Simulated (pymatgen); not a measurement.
# Diffraction lines of LaIrGe₃

LaIrGe₃ (space group I4mm, No. 107), a = 4.447 Å and c = 10.104 Å (computed by DFT). This is a computed pattern, not a measured one: kinematic neutron intensities for neutrons of 1.909 Å from 5° to 90°, with B factors of 0.7 to 1.2 Å², nuclear scattering alone. Lines under 1 % of the strongest are left out.

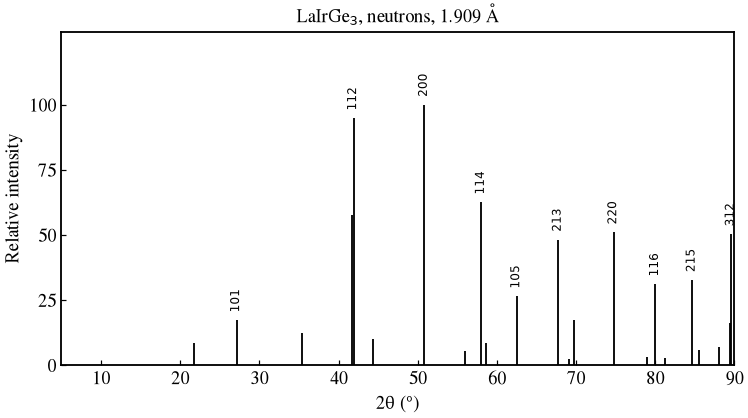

The highest line, (200), stands at 2θ = 50.84° (d = 2.224 Å). The next strongest, (112) at 41.90°, reaches 95 % of it. Towards low angles the pattern ends with (002) at 21.78°, from planes 5.052 Å apart. The lines (002) and (004) are orders of reflection by the same planes, stacked along the long c axis.

The nine strongest lines:

| 2θ (°) | d (Å) | hkl | planes | relative intensity |
| --- | --- | --- | --- | --- |
| 41.65 | 2.685 | 103 | 8 | 58 |
| 41.90 | 2.670 | 112 | 8 | 95 |
| 50.84 | 2.224 | 200 | 4 | 100 |
| 57.98 | 1.969 | 114 | 8 | 63 |
| 67.75 | 1.712 | 213 | 16 | 48 |
| 74.75 | 1.572 | 220 | 4 | 51 |
| 80.03 | 1.484 | 116 | 8 | 31 |
| 84.66 | 1.417 | 215 | 16 | 33 |
| 89.58 | 1.355 | 312 | 16 | 50 |

Cost of the run (pymatgen, neutron powder pattern, LaGe3Ir): 6 s of wall time on 1 thread of Arm Neoverse N1, shared host.
